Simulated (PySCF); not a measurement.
# HgH radical: EPR parameters

Wanted: EPR parameters for HgH radical (`[HgH]`).

Programs: PySCF 2.14.0, with routines of our own; each step states its level. All values are computed. Atoms count from 0.

**Experimental background.**

From Feng, Duignan, Autschbach, Electron-nucleus hyperfine coupling calculated from restricted active space wavefunctions and an exact two-component Hamiltonian: a(iso) of 199Hg (phase not stated) 7002 MHz.

How close the calculation comes is told below.

### Step 1. The starting structure

2 atoms, charge 0, multiplicity 2; geometry from: GFN2-xTB.

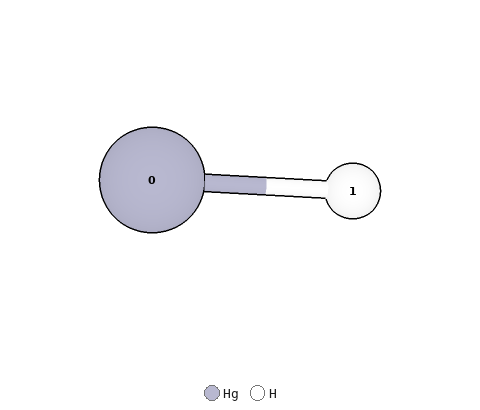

The starting geometry (mercury light grey, hydrogen white); sticks join atoms by distance alone.

### Step 2. Optimising the geometry at PBE0-D3(BJ)/def2-SVP

Job settings and geometry (Å):

```
{"job": {"xc": "PBE0", "basis": "def2-SVP", "d3": "d3bj", "grid": 1, "maxiter": 30, "kind": "geom"}, "charge": 0, "multiplicity": 2}
Hg     1.079140    -0.004046    -0.001455
H     -1.076383     0.005314    -0.012693
```

The run is started by

```sh
> OMP_NUM_THREADS=1 python heavy_run.py task.json out
```

The driver reads the jobs from task.json and runs them one after another.

What it wrote:

```text
step   0  E = -154.01727718  max force = 0.009465
step   1  E = -154.02051155  max force = 0.009705
step   2  E = -154.02139976  max force = 0.008405
step   3  E = -154.01658444  max force = 0.038700
step   4  E = -154.02249352  max force = 0.003987
step   5  E = -154.02259066  max force = 0.001733
step   6  E = -154.02262087  max force = 0.000207
step   7  E = -154.02262128  max force = 0.000014
optimisation converged
```

It took 3.3 s on 1 thread of Intel Xeon 6975P-C, shared host.

Along the way: (the energy doesn't fall at every step)

```tsv
step	energy from step 0 (eV)	largest force component (eV/Å)
0	0.0000	0.4867
1	-0.0880	0.4991
2	-0.1122	0.4322
3	0.0189	1.9900
4	-0.1419	0.2050
5	-0.1446	0.0891
6	-0.1454	0.0106
7	-0.1454	0.0007
```

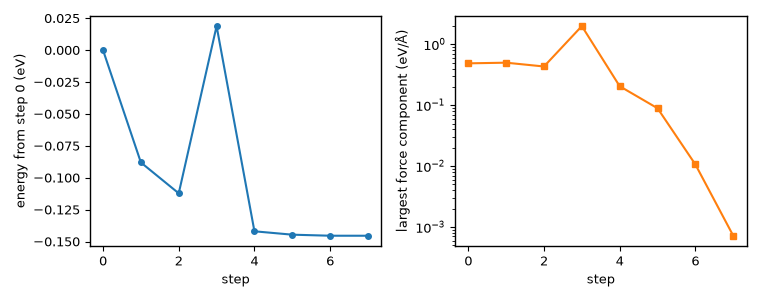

Energy and force, step by step.

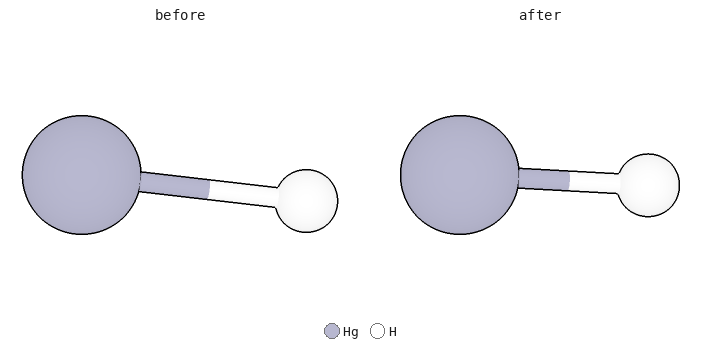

The geometry before (left) and after (right).

The bond:

```tsv
bond	before (Å)	after (Å)	change (Å)
Hg0–H1	2.156	1.802	-0.353
```

The next job starts from the end point, and lists it.

```tsv
at the end point	value
point group (found at 0.08 Å tolerance)	C∞v
rotational constants (GHz, main isotopes)	155.1, 155.1
dipole moment (D)	0.38
⟨S²⟩	0.760
```

### Step 3. EPR parameters: PBE0/pcH-1 Hg:dyall-v2z, spin–orbit

Job settings and geometry (Å):

```
{"job": {"kind": "hepr", "xc": "PBE0", "basis": {"default": "pcH-1", "Hg": "dyall-v2z"}, "rel": "so"}, "charge": 0, "multiplicity": 2}
Hg     0.901221     0.031971    -0.044516
H     -0.898476    -0.030701     0.030369
```

Level: PBE0/pcH-1 Hg:dyall-v2z EPR parameters from three collinear SCF solutions, X2C with spin-orbit coupling, screened-nuclear two-electron part, Gaussian nuclei, gas phase.

What it wrote:

```text
spin-free SCF
coarse grid: 11312 points
cycle   1  E = -19626.1372273485  dE = -8.822e-01  |g| = 1.149e+00  |ddm| = 9.468e-01
cycle   2  E = -19626.1273037515  dE =  9.924e-03  |g| = 5.163e-01  |ddm| = 5.623e-01
cycle   3  E = -19626.1316418207  dE = -4.338e-03  |g| = 5.266e-01  |ddm| = 4.585e-01
cycle   4  E = -19626.1537659298  dE = -2.212e-02  |g| = 2.357e-02  |ddm| = 1.930e-01
cycle   5  E = -19626.1539114670  dE = -1.455e-04  |g| = 3.229e-03  |ddm| = 2.514e-02
cycle   6  E = -19626.1539212758  dE = -9.809e-06  |g| = 1.471e-03  |ddm| = 7.163e-03
final grid: 20784 points
cycle   7  E = -19626.1501857276  dE = -1.855e-04  |g| = 4.333e-02  |ddm| = 2.936e-03
cycle   8  E = -19626.1501855963  dE =  1.313e-07  |g| = 2.040e-03  |ddm| = 2.601e-03
cycle   9  E = -19626.1501852012  dE =  3.951e-07  |g| = 2.537e-03  |ddm| = 3.010e-03
cycle  10  E = -19626.1501865484  dE = -1.347e-06  |g| = 7.004e-05  |ddm| = 1.628e-03
cycle  11  E = -19626.1501865528  dE = -4.413e-09  |g| = 3.217e-05  |ddm| = 1.394e-04
converged SCF energy = -19626.1501865528
two-component SCF, magnetisation along principal axis 1
cycle   1  E = -19614.3473397309  dE = -1.961e+04  |FDS-SDF| = 5.760e+02
cycle   2  E = -19646.8872230172  dE = -3.254e+01  |FDS-SDF| = 1.879e+00
cycle   3  E = -19646.8925409872  dE = -5.318e-03  |FDS-SDF| = 1.482e-01
cycle   4  E = -19646.8924748342  dE =  6.615e-05  |FDS-SDF| = 1.377e-01
cycle   5  E = -19646.8928516495  dE = -3.768e-04  |FDS-SDF| = 1.891e-02
cycle   6  E = -19646.8928696320  dE = -1.798e-05  |FDS-SDF| = 3.602e-03
cycle   7  E = -19646.8928718327  dE = -2.201e-06  |FDS-SDF| = 7.032e-04
cycle   8  E = -19646.8928723723  dE = -5.396e-07  |FDS-SDF| = 2.791e-04
cycle   9  E = -19646.8928724403  dE = -6.800e-08  |FDS-SDF| = 1.442e-04
cycle  10  E = -19646.8928724536  dE = -1.334e-08  |FDS-SDF| = 3.009e-05
converged, E = -19646.8928724536
two-component SCF, magnetisation along principal axis 2
cycle   1  E = -19614.3473397310  dE = -1.961e+04  |FDS-SDF| = 5.760e+02
cycle   2  E = -19646.8872088274  dE = -3.254e+01  |FDS-SDF| = 1.879e+00
cycle   3  E = -19646.8925235270  dE = -5.315e-03  |FDS-SDF| = 1.483e-01
cycle   4  E = -19646.8924567095  dE =  6.682e-05  |FDS-SDF| = 1.378e-01
cycle   5  E = -19646.8928337511  dE = -3.770e-04  |FDS-SDF| = 1.891e-02
cycle   6  E = -19646.8928517041  dE = -1.795e-05  |FDS-SDF| = 3.596e-03
cycle   7  E = -19646.8928539043  dE = -2.200e-06  |FDS-SDF| = 7.047e-04
cycle   8  E = -19646.8928544531  dE = -5.489e-07  |FDS-SDF| = 2.832e-04
cycle   9  E = -19646.8928545277  dE = -7.457e-08  |FDS-SDF| = 1.512e-04
cycle  10  E = -19646.8928545434  dE = -1.571e-08  |FDS-SDF| = 3.312e-05
converged, E = -19646.8928545434
two-component SCF, magnetisation along principal axis 3
cycle   1  E = -19614.3473397309  dE = -1.961e+04  |FDS-SDF| = 5.760e+02
cycle   2  E = -19646.8872088275  dE = -3.254e+01  |FDS-SDF| = 1.879e+00
cycle   3  E = -19646.8925235270  dE = -5.315e-03  |FDS-SDF| = 1.483e-01
cycle   4  E = -19646.8924567095  dE =  6.682e-05  |FDS-SDF| = 1.378e-01
cycle   5  E = -19646.8928337511  dE = -3.770e-04  |FDS-SDF| = 1.891e-02
cycle   6  E = -19646.8928517041  dE = -1.795e-05  |FDS-SDF| = 3.596e-03
cycle   7  E = -19646.8928539043  dE = -2.200e-06  |FDS-SDF| = 7.047e-04
cycle   8  E = -19646.8928544531  dE = -5.489e-07  |FDS-SDF| = 2.832e-04
cycle   9  E = -19646.8928545277  dE = -7.460e-08  |FDS-SDF| = 1.512e-04
cycle  10  E = -19646.8928545435  dE = -1.576e-08  |FDS-SDF| = 3.312e-05
converged, E = -19646.8928545435

g tensor 1.82046 1.82046 1.98572   isotropic 1.87555

Hyperfine (MHz)
atom isotope      a_iso        A1        A2        A3
  0  199Hg     6890.89    6312.80    6312.80    8047.06
  1     1H      699.88     694.20     702.72     702.72

Field gradients (au) and densities at the nuclei (bohr^-3)
atom        Vxx        Vyy        Vzz        centre      nuclear mean
  0 Hg     2.9450     2.9450    -5.8901    2326893.754    2128504.474
  1 H     -0.0307    -0.0307     0.0615          0.350          0.350
without picture change
  0 Hg                          -8.3214                   6114963.057
```

Wall time 44 s (1 thread of Intel Xeon 6975P-C, shared host); peak memory 0.78 GiB.

In short:

```tsv
quantity	value
g(iso)	1.8756
```

Mulliken spin populations:

```tsv
atom	value (e)
Hg0	0.49
H1	0.51
```

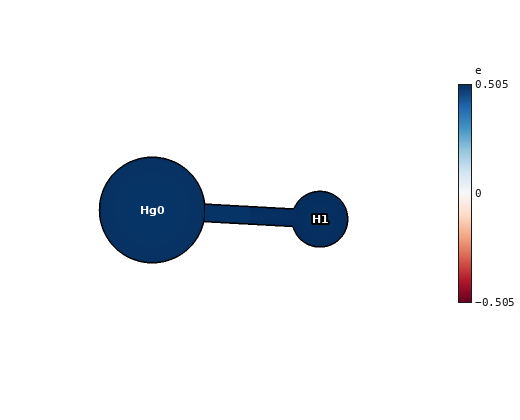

Mulliken spin populations, as colours on the atoms.

### Step 4. EPR parameters: PBE0/pcH-1 Hg:dyall-v2z, spin-free

Job settings and geometry (Å):

```
{"job": {"kind": "hepr", "xc": "PBE0", "basis": {"default": "pcH-1", "Hg": "dyall-v2z"}, "rel": "sf"}, "charge": 0, "multiplicity": 2}
Hg     0.901221     0.031971    -0.044516
H     -0.898476    -0.030701     0.030369
```

With the program's defaults for keys left out, this is: PBE0/pcH-1 Hg:dyall-v2z EPR parameters from three collinear SCF solutions, X2C without spin-orbit coupling, Gaussian nuclei, gas phase.

What it wrote:

```text
spin-free SCF
coarse grid: 11312 points
cycle   1  E = -19626.1372273485  dE = -8.822e-01  |g| = 1.149e+00  |ddm| = 9.468e-01
cycle   2  E = -19626.1273037515  dE =  9.924e-03  |g| = 5.163e-01  |ddm| = 5.623e-01
cycle   3  E = -19626.1316418207  dE = -4.338e-03  |g| = 5.266e-01  |ddm| = 4.585e-01
cycle   4  E = -19626.1537659298  dE = -2.212e-02  |g| = 2.357e-02  |ddm| = 1.930e-01
cycle   5  E = -19626.1539114670  dE = -1.455e-04  |g| = 3.229e-03  |ddm| = 2.514e-02
cycle   6  E = -19626.1539212758  dE = -9.809e-06  |g| = 1.471e-03  |ddm| = 7.163e-03
final grid: 20784 points
cycle   7  E = -19626.1501857276  dE = -1.855e-04  |g| = 4.333e-02  |ddm| = 2.936e-03
cycle   8  E = -19626.1501855963  dE =  1.313e-07  |g| = 2.040e-03  |ddm| = 2.601e-03
cycle   9  E = -19626.1501852012  dE =  3.951e-07  |g| = 2.537e-03  |ddm| = 3.010e-03
cycle  10  E = -19626.1501865484  dE = -1.347e-06  |g| = 7.004e-05  |ddm| = 1.628e-03
cycle  11  E = -19626.1501865528  dE = -4.413e-09  |g| = 3.217e-05  |ddm| = 1.394e-04
converged SCF energy = -19626.1501865528
two-component SCF, magnetisation along principal axis 1
cycle   1  E = -19626.1501865551  dE = -1.963e+04  |FDS-SDF| = 4.549e-05
cycle   2  E = -19626.1501865568  dE = -1.706e-09  |FDS-SDF| = 3.313e-05
converged, E = -19626.1501865568
two-component SCF, magnetisation along principal axis 2
cycle   1  E = -19626.1501865551  dE = -1.963e+04  |FDS-SDF| = 4.549e-05
cycle   2  E = -19626.1501865569  dE = -1.754e-09  |FDS-SDF| = 3.313e-05
converged, E = -19626.1501865569
two-component SCF, magnetisation along principal axis 3
cycle   1  E = -19626.1501865551  dE = -1.963e+04  |FDS-SDF| = 4.549e-05
cycle   2  E = -19626.1501865569  dE = -1.768e-09  |FDS-SDF| = 3.313e-05
converged, E = -19626.1501865569

g tensor 2.00244 2.00284 2.00284   isotropic 2.00271

Hyperfine (MHz)
atom isotope      a_iso        A1        A2        A3
  0  199Hg     7028.58    6816.37    6816.37    7453.01
  1     1H      720.27     712.42     724.20     724.20

Field gradients (au) and densities at the nuclei (bohr^-3)
atom        Vxx        Vyy        Vzz        centre      nuclear mean
  0 Hg     2.7637     2.7637    -5.5273    2310558.265    2112696.030
  1 H     -0.0309    -0.0309     0.0617          0.351          0.351
without picture change
  0 Hg                          -8.0138                   6116037.902
```

Wall time 17 s (1 thread of Intel Xeon 6975P-C, shared host); peak memory 0.73 GiB.

From this job:

```tsv
quantity	value
g(iso)	2.0027
```

### Step 5. EPR parameters: PBE0/pcH-1 Hg:dyall-v2z, non-relativistic

Job settings and geometry (Å):

```
{"job": {"kind": "hepr", "xc": "PBE0", "basis": {"default": "pcH-1", "Hg": "dyall-v2z"}, "rel": "nr"}, "charge": 0, "multiplicity": 2}
Hg     0.901221     0.031971    -0.044516
H     -0.898476    -0.030701     0.030369
```

Method: PBE0/pcH-1 Hg:dyall-v2z EPR parameters from three collinear SCF solutions, non-relativistic, Gaussian nuclei, gas phase.

What it wrote:

```text
non-relativistic SCF
coarse grid: 11312 points
cycle   1  E = -18409.9684474501  dE = -3.694e+03  |g| = 2.515e+01  |ddm| = 5.938e+00
cycle   2  E = -18409.8192187403  dE =  1.492e-01  |g| = 9.469e+00  |ddm| = 2.889e+00
cycle   3  E = -18410.7387155681  dE = -9.195e-01  |g| = 6.119e+00  |ddm| = 3.273e+00
cycle   4  E = -18412.6451408307  dE = -1.906e+00  |g| = 7.101e-01  |ddm| = 1.891e+00
cycle   5  E = -18412.7043205990  dE = -5.918e-02  |g| = 1.894e-01  |ddm| = 6.005e-01
cycle   6  E = -18412.7110799983  dE = -6.759e-03  |g| = 1.256e-02  |ddm| = 1.406e-01
cycle   7  E = -18412.7111246813  dE = -4.468e-05  |g| = 6.719e-03  |ddm| = 2.108e-02
cycle   8  E = -18412.7111383803  dE = -1.370e-05  |g| = 7.039e-04  |ddm| = 5.566e-03
cycle   9  E = -18412.7111394365  dE = -1.056e-06  |g| = 2.106e-04  |ddm| = 3.163e-03
final grid: 20784 points
cycle  10  E = -18412.7105639343  dE = -3.609e-07  |g| = 1.772e-03  |ddm| = 1.066e-03
cycle  11  E = -18412.7105639625  dE = -2.821e-08  |g| = 2.617e-04  |ddm| = 5.827e-04
cycle  12  E = -18412.7105639666  dE = -4.165e-09  |g| = 3.596e-04  |ddm| = 4.317e-04
cycle  13  E = -18412.7105639813  dE = -1.469e-08  |g| = 2.941e-05  |ddm| = 1.752e-04
cycle  14  E = -18412.7105639825  dE = -1.208e-09  |g| = 1.528e-05  |ddm| = 8.639e-05
converged SCF energy = -18412.7105639825
two-component SCF, magnetisation along principal axis 1
cycle   1  E = -18412.7105639825  dE = -1.841e+04  |FDS-SDF| = 2.161e-05
cycle   2  E = -18412.7105639830  dE = -4.693e-10  |FDS-SDF| = 1.846e-05
converged, E = -18412.7105639830
two-component SCF, magnetisation along principal axis 2
cycle   1  E = -18412.7105639826  dE = -1.841e+04  |FDS-SDF| = 2.161e-05
cycle   2  E = -18412.7105639830  dE = -4.147e-10  |FDS-SDF| = 1.846e-05
converged, E = -18412.7105639830
two-component SCF, magnetisation along principal axis 3
cycle   1  E = -18412.7105639825  dE = -1.841e+04  |FDS-SDF| = 2.161e-05
cycle   2  E = -18412.7105639830  dE = -4.620e-10  |FDS-SDF| = 1.846e-05
converged, E = -18412.7105639830

Hyperfine (MHz)
atom isotope      a_iso        A1        A2        A3
  0  199Hg     4105.20    3955.46    3955.46    4404.66
  1     1H      425.38     423.23     426.46     426.46

Field gradients (au) and densities at the nuclei (bohr^-3)
atom        Vxx        Vyy        Vzz        centre      nuclear mean
  0 Hg     2.8998     2.8998    -5.7996     361900.123     359597.037
  1 H     -0.0400    -0.0400     0.0801          0.373          0.373
```

It took 13 s on 1 thread of Intel Xeon 6975P-C, shared host; peak memory 0.68 GiB.

### Step 6. Outcome

```
                                                  quantity                              value
                                               point group                                C∞v
                      rotational constants (main isotopes)                 155.14, 155.14 GHz
      g(iso) (step 3, PBE0/pcH-1 Hg:dyall-v2z, spin–orbit)                             1.8756
      a(iso) (step 3, PBE0/pcH-1 Hg:dyall-v2z, spin–orbit)  199Hg Hg0 6890.9, 1H H1 699.9 MHz
       g(iso) (step 4, PBE0/pcH-1 Hg:dyall-v2z, spin-free)                             2.0027
       a(iso) (step 4, PBE0/pcH-1 Hg:dyall-v2z, spin-free)  199Hg Hg0 7028.6, 1H H1 720.3 MHz
a(iso) (step 5, PBE0/pcH-1 Hg:dyall-v2z, non-relativistic)  199Hg Hg0 4105.2, 1H H1 425.4 MHz
```

**Reading.** The optimisation took 7 steps and gained 0.145 eV; among the close pairs (by a distance rule), Hg0–H1 changed most, from 2.156 to 1.802 Å. Without spin-orbit coupling g stays near the free electron's, so those rows hold no g shift.

Measured a(iso) of 199Hg: 7002 MHz (Feng, Duignan, Autschbach, Electron-nucleus hyperfine coupling calculated from restricted active space wavefunctions and an exact two-component Hamiltonian); step 3, PBE0/pcH-1 Hg:dyall-v2z, spin–orbit gives 6891 MHz.

Measured a(iso) of 199Hg: 7002 MHz (Feng, Duignan, Autschbach, Electron-nucleus hyperfine coupling calculated from restricted active space wavefunctions and an exact two-component Hamiltonian); step 4, PBE0/pcH-1 Hg:dyall-v2z, spin-free gives 7029 MHz.

Measured a(iso) of 199Hg: 7002 MHz (Feng, Duignan, Autschbach, Electron-nucleus hyperfine coupling calculated from restricted active space wavefunctions and an exact two-component Hamiltonian); step 5, PBE0/pcH-1 Hg:dyall-v2z, non-relativistic gives 4105 MHz.
